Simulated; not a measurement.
# SrMnPF: parallel and opposed starts, part 2 of 2

A self-consistent run ends on one state, which hangs on the start. Several orders of SrMnPF are therefore started and their energies compared.

Plane-wave spin-polarised DFT; first run at PBEsol; each input names its own settings.

So far, largest site moment (μB): step 2 (start 1: ferro ++) 3.54; step 3 (start 2: antiferro +−) 3.65.

## Step 4: Start 3: antiferro q=(1/2,1/2,0) +−+− (continued)

Level of this step: PBEsol; plane-wave spin-polarised DFT, collinear, default PAW files, self-consistent single point.

Site moment by atom:

```
atom  site moment (μB)
 Sr1              0.00
 Sr2              0.00
 Sr3              0.00
 Sr4              0.00
 Mn5              3.66
 Mn6             -3.66
 Mn7              3.66
 Mn8             -3.66
  P9              0.00
 P10              0.00
 P11              0.00
 P12              0.00
 F13              0.00
 F14              0.00
 F15              0.00
 F16              0.00
```

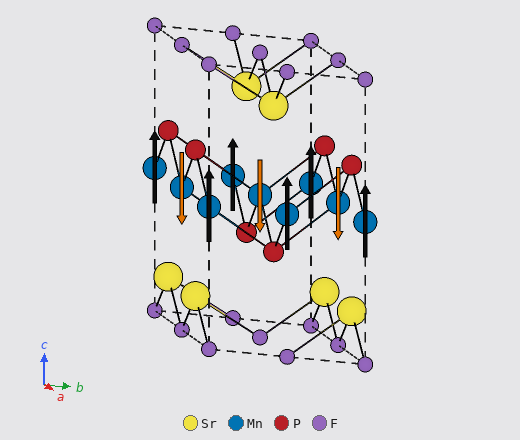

Site moment as arrows, the longest 3.66 μB. Up and down stand for the sign. Arrows give size and sign along the axis of quantisation, drawn up and down the page. The two directions have two colours. Bonds to atoms that aren't drawn are left out. Some periodic images of atoms are drawn too.

The run ends antiferromagnetic, with moments up to 3.66 μB, 69.0 meV an atom below the first run in free energy.

## Step 5: Order 4, typed as antiferro q=(0,1/2,0) +−+−

The density is converged from the given moments; the state reached depends on that start.

This order needs a doubled cell of 16 atoms.

This run holds the same structure in another cell (a 8.355 → 4.177 Å, b 5.908 → 8.355 Å, γ 45.0 → 90.0°).

Contents of input.yaml:

```yaml
crystal:
  lattice:
    - [4.17743, 0.0, 0.0]
    - [0.0, 8.35486, 0.0]
    - [0.0, 0.0, 9.122368]
  atoms:
    - { symbol: Sr, position: [0.0, 0.25, 0.8475] }
    - { symbol: Sr, position: [0.0, 0.75, 0.8475] }
    - { symbol: Sr, position: [0.5, 0.0, 0.1525] }
    - { symbol: Sr, position: [0.5, 0.5, 0.1525] }
    - { symbol: Mn, position: [0.5, 0.25, 0.5], spin: 3.5 }
    - { symbol: Mn, position: [0.5, 0.75, 0.5], spin: -3.5 }
    - { symbol: Mn, position: [0.0, 0.0, 0.5], spin: 3.5 }
    - { symbol: Mn, position: [0.0, 0.5, 0.5], spin: -3.5 }
    - { symbol: P, position: [0.0, 0.25, 0.33457] }
    - { symbol: P, position: [0.0, 0.75, 0.33457] }
    - { symbol: P, position: [0.5, 0.0, 0.66543] }
    - { symbol: P, position: [0.5, 0.5, 0.66543] }
    - { symbol: F, position: [0.5, 0.25, 0.0] }
    - { symbol: F, position: [0.5, 0.75, 0.0] }
    - { symbol: F, position: [0.0, 0.0, 0.0] }
    - { symbol: F, position: [0.0, 0.5, 0.0] }
magnetization:
  spin_polarized: true
kpoints:
  mp_grid: { grid: [12, 6, 6] }
hamiltonian:
  xc: pbesol
scf:
  occupations: { method: fermi_dirac, width: 0.15 }
  lower_state_search: "off"
checkpoint:
  write: ground.run
  compress: false
  write_wavefunctions: false
  write_every: 100000
```

Command:

```bash
$ dft run input.yaml --threads 4 --pin off --max-ram 8192MiB --backend cpu --events-out ev --progress --plain --runs-dir out
```

Numbers of over 12 decimals in the logs are rounded to 6 here.

The program printed:

```text
[...]
Crystal: 16 atoms, lattice volume = 318.387 Å³
Basis set: ecut = 420 eV, 6229 PW (Γ)
Bands: 100, of which v1, the nominal top of the filled ones, is band 74 counted from 1 (73 counted from 0)
Symmetry: 4 space group operations
[...]
k-points: 140 of 432
[...]
Starting moments: Σ|m| = 14 μB on 4 of 16 sites
[...]
Free energy (F): -35623.315845 eV
[...]
Internal energy: -35622.956806 eV  (E = F + TS)
E sigma→0 (E₀):  -35623.136325 eV
Entropy (-TS):   -0.359039 eV (-22.440 meV/atom)
Fermi energy:    8.434194 eV
[...]
[key lines of the parts left out:]
SCF converged after 16 iterations
Magnetization: 0.0000 μB (74.0000 up, 74.0000 down)
```

Wall time 69 s (4 threads of Intel Xeon 6975P-C (Granite Rapids), shared host); peak memory 4.5 GiB; 4.5 min of CPU time.

The run ends antiferromagnetic, with moments up to 3.62 μB, 58.4 meV an atom below the first run in free energy.

## Step 6: Energies of the orders

Lowest of the starts tried; no proof of the ground state. Ranking, by row:

```
                 typed order        final state  order kept  energy over the lowest (meV an atom)  energy (meV a magnetic atom)  largest moment (μB)  net moment (μB a cell)  atoms
                antiferro +-  antiferromagnetic         yes                                     0                             0                3.651                       0      8
antiferro q=(1/2,1/2,0) +-+-  antiferromagnetic         yes                                 30.52                         122.1                 3.66                       0     16
  antiferro q=(0,1/2,0) +-+-  antiferromagnetic         yes                                 41.18                         164.7                 3.62                       0     16
                    ferro ++      ferromagnetic         yes                                 99.57                         398.3                3.539                   7.725      8
```

## Step 7: Check by the couplings

Couplings from a run on the lowest state (constrained moments), the nearest shells, then any above a tenth of the largest J:

```
 pair  distance (Å)  mean J (meV)  range within the shell (meV)
Mn–Mn          2.95         -53.4                             0
Mn–Mn          4.18         -20.8                             0
Mn–Mn          5.91          1.35                             0
Mn–Mn          6.61         0.686                             0
Mn–Mn          8.35         0.888                             0
Mn–Mn          8.86         0.344                             0
Mn–Mn          9.12       0.00794                             0
Mn–Mn          9.34         0.155                             0
```

With E = −Σ J e·e over ordered pairs, summed pair by pair out to 11.26 Å, the orders cost (meV a magnetic atom):

```
                 typed order  self-consistent  from the couplings
                antiferro +-              0.0                 0.0
antiferro q=(1/2,1/2,0) +-+-            122.1                41.1
  antiferro q=(0,1/2,0) +-+-            164.7               133.6
                    ferro ++            398.3               409.2
```

## Step 8: What came out

```json
{"lowest state found": "antiferromagnetic (typed antiferro +−)", "largest site moment in that state": "3.65 μB", "net moment a cell in that state": "0 μB", "next state": "antiferromagnetic, 122 meV a magnetic atom higher"}
```

In words: Of the runs that finished, the antiferromagnetic state from the start «antiferro +−» lies lowest, with moments up to 3.65 μB, 122 meV a magnetic atom below the next, another antiferromagnetic state. The moments on Mn change by no more than 4 % between the orders, so they keep their size. A coupling run on the lowest state with moments reads a negative rotation (-0.041 meV a cell at q = (0.00, 0.00, -0.50) of its cell, a point of a coarse mesh), so another order, collinear or not, may lie lower; for orders in the ranking the self-consistent energies outweigh this reading. The couplings rank the orders as the self-consistent runs do; the largest miss is 80.9 meV, on an order at 122 meV.

What this leaves open: Only free energies at a smearing of 0.15 eV are compared; with states at the Fermi level the differences shift at zero width. Only 4 distinct end states were reached, which is no proof of the ground state: further patterns and wavevectors are not in the ranking. The cell is a computed entry of a database, at its computed volume; whether it is the phase that this substance takes at low temperature was not checked, so the results belong to this structure alone. The program's own search for lower states was off in the run that this rests on.

[Logs and program files are shortened in this print: banners, set-up blocks, solver, clock and traceback lines can be left out without a mark of their own.]

[Logs are printed without paths, hosts, clocks, repeated set-up lines and the standing remarks that a program may print on its own settings, such as how far it seeks lower states.]

[Hosts, paths, dates, database ids (printed as entryN), source tags and the programs' standing remarks are cut or masked in the printed files.]

[Where a cell is said to come from a database of computed structures, the database is the Materials Project.]
